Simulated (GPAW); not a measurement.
# The Li K edge of LiPb

LiPb in the cubic space group Pm3̄m; a = 3.522 Å. The nearest neighbours of the Li atom in question are eight Pb at 3.05 Å and six Li at 3.52 Å. GPAW gave the spectrum, with LDA and dipole transitions into the empty bands. One of the 8 atoms of the repeated cell carries a core hole, and the excited electron sits in the lowest empty state. Each line is drawn as a Gaussian of 0.9 eV full width that widens to 3.5 eV at 25 eV.

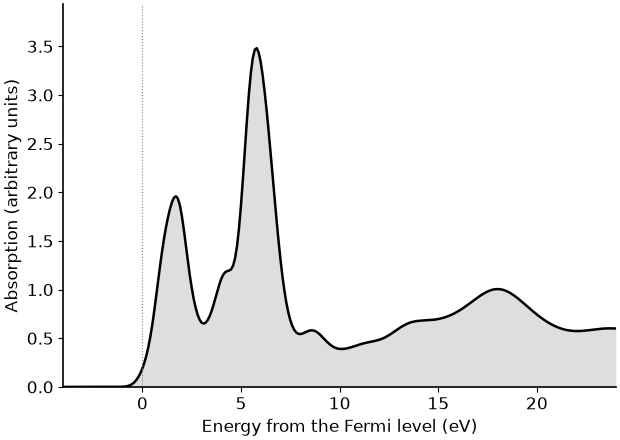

## Read from the plot

1. Where does the second highest maximum lie, and how high is it beside the highest?
2. At what energy does the curve first reach half of its greatest height?
3. At what energy does the absorption peak in the range shown?

## Answers

1. At 1.7 eV, with 56 % of the height.
2. At about 1.3 eV.
3. 5.8 eV above the Fermi level.

With holes 6.1 Å apart the shape may not be converged with the size of the cell.

Unless a measurement is named, the values are calculated.

Measured cost of the runs behind these results (GPAW, LDA, LiPb, cutoff 500 eV), all on 4 MPI ranks of AMD EPYC 9R14 (Zen 4), shared host:

| run | atoms | k-mesh | spectrum's k-mesh | empty bands | core hole | wall time |
| --- | --- | --- | --- | --- | --- | --- |
| SCF | 2 | 7×7×7 | – | – | – | 4.8 s |
| core-level spectrum | 8 | 5×5×5 | 6×6×6 | 107 | XCH | 57 s |
